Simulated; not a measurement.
Run report: ZrSe3, single-point calculation

System: ZrSe3 (P2₁/m, 8 atoms in the cell).
Method: DFT PBEsol, scalar-relativistic, plane waves, PAW, no spin polarisation.

The structure derives from an entry of the Crystallography Open Database. Figures and captions count atoms from 1; the log counts them from 0 in places.

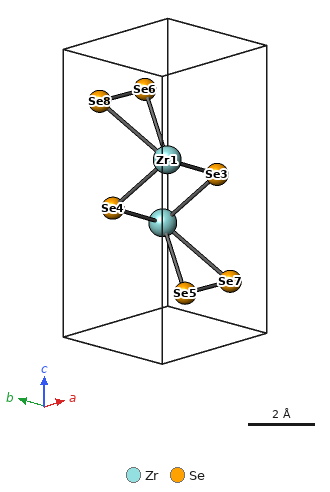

*The structure (ball-and-stick view of the cell of the calculation, seen at an oblique angle; atoms are numbered from 1 in the order of the input). An atom can appear more than once, as a periodic image.*

Near neighbours in the periodic cell (some may lie outside the picture): Zr has 8 Se at 2.72 to 2.87 Å; Se has 4 Zr at 2.72 to 2.87 Å; Se has 1 Se at 2.34 Å and 2 Zr at 2.73 to 2.74 Å.

**Input file**
```yaml
crystal:
  lattice:
    - [5.4109, 0.0, 0.0]
    - [0.0, 3.7488, 0.0]
    - [-1.2294209091, 0.0, 9.3636349901]
  atoms:
    - { symbol: Zr, position: [0.285, 0.25, 0.656] }
    - { symbol: Zr, position: [0.715, 0.75, 0.344] }
    - { symbol: Se, position: [0.762, 0.25, 0.554] }
    - { symbol: Se, position: [0.238, 0.75, 0.446] }
    - { symbol: Se, position: [0.456, 0.25, 0.174] }
    - { symbol: Se, position: [0.544, 0.75, 0.826] }
    - { symbol: Se, position: [0.888, 0.25, 0.169] }
    - { symbol: Se, position: [0.112, 0.75, 0.831] }
basis:
  ecutwfc: 420
kpoints:
  mp_grid: { grid: [4, 6, 2] }
hamiltonian:
  xc: pbesol
scf:
  occupations: { method: gaussian, width: 0.1 }
output:
  forces: true
  stress: true
  eigenvalues: true
```

Run on 2 threads of Arm Neoverse V2, 24 GiB of memory available, shared host.

Run as:
```bash
dft run input.yaml --threads 2 --pin off --max-ram 5120MiB --backend cpu --events-out ev --progress --plain --runs-dir out
```

**What the program printed**
```
Engine: dft, aarch64-unknown-linux-gnu
Pseudopotentials: kind: paw
Pseudopotential: Zr, paw, valence charge 12, recommended cutoff 420 eV (normal), Zr.paw
Pseudopotential: Se, paw, valence charge 16, recommended cutoff 420 eV (normal), Se.paw
Functional definition: PBEsol
  exchange = pbesol_x
  correlation = pbesol_c
Crystal: 8 atoms, lattice volume = 189.936 Å³
Basis set: ecut = 420 eV, 3689 PW (Γ), exchange–correlation on 80×54×128 points (8 copies of the dense FFT grid, shifted against one another)
Bands: 72, of which v1, the nominal top of the filled ones, is band 60 counted from 1 (59 counted from 0)
Symmetry: 4 space group operations
Space group: P21/m (ITA 11), of the structure as read, at distance tolerance 5.7e-5 Å
k-points: 24 of 48
Non-local potential: Zr, projectors of the file, l = 0: 3, l = 1: 2, l = 2: 2, l = 3: 2
Non-local potential: Se, projectors of the file, l = 0: 2, l = 1: 2, l = 2: 3, l = 3: 1
PAW form: soft (Blöchl's): semilocal exchange-correlation on the pseudo side does not see the compensation charge
PAW frozen core: Zr, regenerated for the run's functional, and the local potential with it (the file was generated under x = pbe(κ = 0.804, μ = 0.2195149727645171), c = pbe(β = 0.06672455060314922))
PAW frozen core: Se, regenerated for the run's functional, and the local potential with it (the file was generated under x = pbe(κ = 0.804, μ = 0.2195149727645171), c = pbe(β = 0.06672455060314922))
PAW one-centre angular grid: Zr, 590 points (default); XC on 64 Gauss nodes
PAW one-centre angular grid: Se, 590 points (default); XC on 64 Gauss nodes
Initial density: superposition of atomic densities (neutral atoms: chi_scale 0, normalization atom), corrected by the library's trained network
Initial wavefunctions: pseudopotential atomic-orbital guess
Functional: x = pbesol(κ = 0.804, μ = 0.12345679012345678), c = pbesol(β = 0.046)
SCF iter   1: F=—  HF=-40811.194736 eV  |F-HF|=—  |Δ(HF+E_count)|=         —  Δρ=4.58e-3  dr2=1.02e-1  ethr=1.77e-3  ⟨swp⟩=5.7  Hψ=6290  notcnv=0
preconditioner: auto → Resta (q_TF=auto, 2.527 Å⁻¹)  ε∞=5.4  [insulator: Δε(μ)=0.431 eV  Ē_g=8.553 eV  σ=0.100 eV  W_gap=1.00  n_scr=52 (ndim 8)  ℏωp=17.9 eV  f_vac=0.061  D(μ)=0.01/eV (n_scr^D=0)  ε∞_Penn≈5.4]
SCF iter   2: F=—  HF=-40811.182973 eV  |F-HF|=—  |Δ(HF+E_count)|=   1.18e-2  Δρ=2.21e-3  dr2=6.58e-3  ethr=8.51e-5  ⟨swp⟩=1.4  Hψ=2011  notcnv=0  defer=5
SCF iter   3: F=—  HF=-40811.183770 eV  |F-HF|=—  |Δ(HF+E_count)|=   7.97e-4  Δρ=1.14e-3  dr2=1.83e-3  ethr=5.48e-6  ⟨swp⟩=2.0  Hψ=1980  notcnv=0  defer=2
automatic band count: iteration 3 solves 70 bands in place of 72: the levels show a gap, and the empty bands left out lie too high to hold charge; the band table lists the bands solved (type scf.n_extra_bands for more)
SCF iter   4: F=—  HF=-40811.184289 eV  |F-HF|=—  |Δ(HF+E_count)|=   5.19e-4  Δρ=1.78e-4  dr2=7.58e-5  ethr=1.52e-6  ⟨swp⟩=2.0  Hψ=2099  notcnv=0  defer=2
SCF iter   5: F=—  HF=-40811.184304 eV  |F-HF|=—  |Δ(HF+E_count)|=   1.47e-5  Δρ=4.90e-5  dr2=7.03e-6  ethr=6.32e-8  ⟨swp⟩=2.2  Hψ=3041  notcnv=0  defer=2
SCF iter   6: F=—  HF=-40811.184306 eV  |F-HF|=—  |Δ(HF+E_count)|=   2.56e-6  Δρ=1.76e-5  dr2=7.65e-7  ethr=5.86e-9  ⟨swp⟩=2.0  Hψ=3028  notcnv=0  defer=2
SCF iter   7: F=—  HF=-40811.184306 eV  |F-HF|=—  |Δ(HF+E_count)|=   2.04e-7  Δρ=6.43e-6  dr2=1.25e-7  ethr=8.33e-11  ⟨swp⟩=9.1  Hψ=7313  notcnv=0
SCF iter   8: F=-40811.184306 eV  HF=-40811.184306 eV  |F-HF|=1.01e-8  |Δ(HF+E_count)|=   9.62e-8  Δρ=2.18e-6  dr2=1.53e-8  ethr=8.33e-11  ⟨swp⟩=4.8  Hψ=6506  notcnv=0
SCF 1 converged in 8 iterations: F = -40811.184306 eV  dr2 = 1.53e-8
  greatest PAW one-centre occupation: 1.000 electrons in one spin orbital (limit 2), on the Se atom at site 5 (counted from 0), in its partial waves of l = 2
```

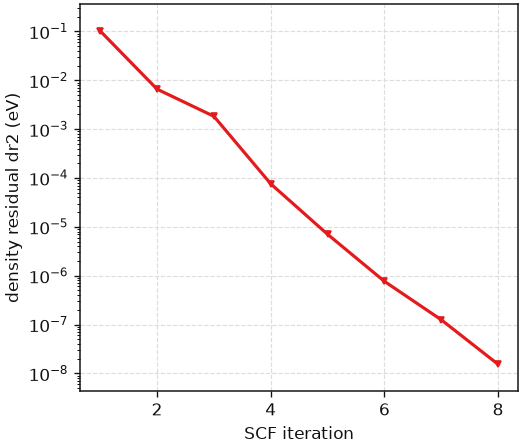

*Convergence of the self-consistent field: density residual dr2 against the SCF iteration.*

The residual falls at every step.

```
SCF converged after 8 iterations
Free energy (F): -40811.184306 eV
Harris-Foulkes:  -40811.184306 eV  (|F-HF|=1.01e-8)
Internal energy: -40811.183936 eV  (E = F + TS)
E sigma→0 (E₀):  -40811.184121 eV
Entropy (-TS):   -0.000370 eV (-0.046 meV/atom)
Fermi energy:    9.629490 eV
--- Per-component energies (eV) ---
  E_band       = -2470.727515
  E_kinetic    = 1379.759705
  E_local      = -16430.979616  (includes V_loc(G=0)·N_el)
  E_nonlocal   = -3394.177847
  E_hartree    = 7901.746092
  E_xc         = -943.924434
  E_vxc        = -973.163777  (∫ρ·V_xc dr)
  E_paw        = -17006.575780  (= ΣΔE_a)
  E_vpaw       = 1144.342972  (= ΣTr[D̂ρ^β])
  E_aug_tail   = -0.003560  (compensation charges beyond the density's cutoff)
  E_ewald      = -12323.410640
  E_core_change = 6.382143  (= ΣΔE_core)
  E_smearing   = -0.000370  (= −TS)
  E_closure    = 0.000000  (closes the sum)
  Σ components = -40811.184306   (vs F -40811.184306, Δ=0.00e0)
--- Forces (eV/Å), atoms counted from 1 ---
  atom   1  Zr     0.00493501    -0.00000000     0.10642837
  atom   2  Zr    -0.00493501     0.00000000    -0.10642837
  atom   3  Se     0.02714829    -0.00000000     0.15702395
  atom   4  Se    -0.02714829     0.00000000    -0.15702395
  atom   5  Se    -0.21856640    -0.00000000     0.08208247
  atom   6  Se     0.21856640     0.00000000    -0.08208247
  atom   7  Se     0.22821896    -0.00000000     0.07413097
  atom   8  Se    -0.22821896     0.00000000    -0.07413097
  max |Σ_I F_I| component: 2.78e-17 eV/Å
--- Stress (GPa, compression-positive) ---
       -0.049855      -0.000000      -0.017908
       -0.000000      -0.861181       0.000000
       -0.017908       0.000000      -0.217510
  P = ⅓ Tr σ = -0.3762 GPa (-3.762 kbar)
--- Band table (eV; the first three rows and the last of 24) ---
  k-point 0: bands = ["-39.4781", "-39.4775", "-38.4074", "-38.4074", "-38.3153", "-38.3153", "-38.3095", "-38.3095", "-38.3055", "-38.3054", "-38.2768", "-38.2768", "-38.2699", "-38.2698", "-38.1127", "-38.1126", "-38.1094", "-38.1094", "-38.0955", "-38.0954", "-38.0924", "-38.0924", "-37.4577", "-37.4563", "-37.4546", "-37.4544", "-37.4441", "-37.4438", "-37.4429", "-37.4406", "-37.4363", "-37.4359", "-17.6418", "-17.6128", "-17.5327", "-17.5261", "-17.4680", "-17.4498", "-5.4413", "-5.1147", "-3.4301", "-2.3995", "-1.5816", "-1.5595", "3.4904", "3.8498", "4.8142", "4.9636", "5.1417", "6.3282", "6.4931", "6.9758", "7.4886", "8.3808", "8.6414", "8.7863", "8.7971", "8.9053", "9.3727", "9.4826", "10.1462", "10.5287", "12.1542", "12.3532", "12.5382", "12.6433", "12.9901", "13.0452", "13.0484", "13.7167"]
  k-point 1: bands = ["-39.4781", "-39.4775", "-38.4074", "-38.4074", "-38.3153", "-38.3153", "-38.3095", "-38.3095", "-38.3055", "-38.3054", "-38.2768", "-38.2768", "-38.2699", "-38.2698", "-38.1127", "-38.1126", "-38.1094", "-38.1094", "-38.0955", "-38.0954", "-38.0924", "-38.0924", "-37.4577", "-37.4563", "-37.4546", "-37.4544", "-37.4441", "-37.4438", "-37.4429", "-37.4406", "-37.4363", "-37.4359", "-17.6417", "-17.6130", "-17.5327", "-17.5261", "-17.4680", "-17.4498", "-5.3368", "-5.2440", "-3.3948", "-2.3992", "-1.5829", "-1.5583", "3.5846", "3.7957", "4.1382", "4.9717", "6.1560", "6.3206", "6.4745", "7.1090", "7.5664", "7.9471", "8.4203", "8.7396", "8.7965", "8.8933", "9.3440", "9.3875", "9.9927", "10.6932", "12.1617", "12.3242", "12.5582", "12.6581", "12.8669", "13.0152", "13.0514", "14.0873"]
  k-point 2: bands = ["-39.4766", "-39.4761", "-38.4074", "-38.4074", "-38.3153", "-38.3153", "-38.3094", "-38.3094", "-38.3056", "-38.3055", "-38.2768", "-38.2768", "-38.2699", "-38.2699", "-38.1124", "-38.1123", "-38.1093", "-38.1093", "-38.0953", "-38.0953", "-38.0923", "-38.0923", "-37.4577", "-37.4564", "-37.4546", "-37.4544", "-37.4439", "-37.4436", "-37.4427", "-37.4408", "-37.4361", "-37.4358", "-17.6303", "-17.6088", "-17.5709", "-17.5690", "-17.4622", "-17.4464", "-5.3188", "-5.0526", "-3.3536", "-2.3895", "-1.5260", "-1.5068", "3.6413", "3.8095", "4.9367", "5.0995", "5.1809", "6.0145", "6.3704", "6.8345", "6.8911", "8.0928", "8.3275", "8.3818", "8.4698", "8.6246", "8.6269", "8.9317", "10.7977", "11.1275", "12.2796", "12.4023", "12.4467", "12.6002", "12.7837", "12.8694", "13.3234", "13.6911"]
  k-point 23: bands = ["-39.4719", "-39.4719", "-38.4029", "-38.4029", "-38.3190", "-38.3190", "-38.3080", "-38.3080", "-38.3054", "-38.3054", "-38.2779", "-38.2779", "-38.2714", "-38.2714", "-38.1116", "-38.1116", "-38.1089", "-38.1089", "-38.0948", "-38.0948", "-38.0919", "-38.0919", "-37.4576", "-37.4576", "-37.4544", "-37.4544", "-37.4431", "-37.4431", "-37.4418", "-37.4418", "-37.4355", "-37.4355", "-17.6963", "-17.6963", "-17.5886", "-17.5886", "-17.4446", "-17.4446", "-4.6429", "-4.6429", "-2.5955", "-2.5955", "-2.2378", "-2.2378", "4.3354", "4.3354", "5.6460", "5.6460", "5.8836", "5.8836", "6.4856", "6.4856", "6.7557", "6.7557", "7.3809", "7.3809", "7.8152", "7.8152", "8.0652", "8.0652", "10.0633", "10.0633", "12.0246", "12.0246", "12.2991", "12.2991", "12.8667", "12.8667", "13.5960", "13.5960"]
```

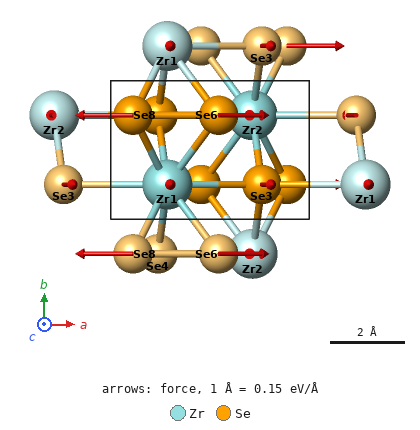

*Forces on the atoms as red arrows (ball-and-stick view of the cell of the calculation, along the c axis; neighbours outside the cell are drawn fainter; atoms are numbered from 1 in the order of the input).*

The largest act on Se7, Se8 (0.24 eV/Å); Se5, Se6 (0.23 eV/Å); Se3, Se4 (0.16 eV/Å); Zr1, Zr2 (0.11 eV/Å). The geometry is not a stationary point of this energy.

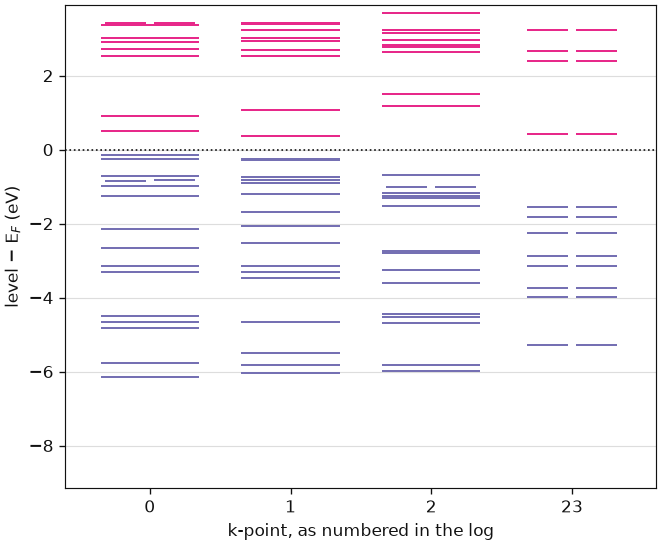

*Kohn–Sham levels near the Fermi level (dotted) at the few k-points that the log prints; levels within 0.02 eV of each other stand side by side.*

Among these points the highest filled and lowest empty levels are 0.51 eV apart; the gap on the full mesh, 0.32 eV, has an edge at a point that isn't printed.

**Summary**

| quantity | value |
| --- | --- |
| outcome | converged |
| space group (tolerance 0.01 Å) | P2₁/m (11) |
| electrons treated | 120 |
| free energy | −40811.1843 eV |
| Fermi energy | 9.629 eV |
| gap on the k-point mesh | 0.32 eV |
| pressure | −0.38 GPa |
| largest force (length of the vector) | 0.240 eV/Å |
| wall time | 8.1 s (CPU time 16 s) |
| peak memory | 0.62 GiB |
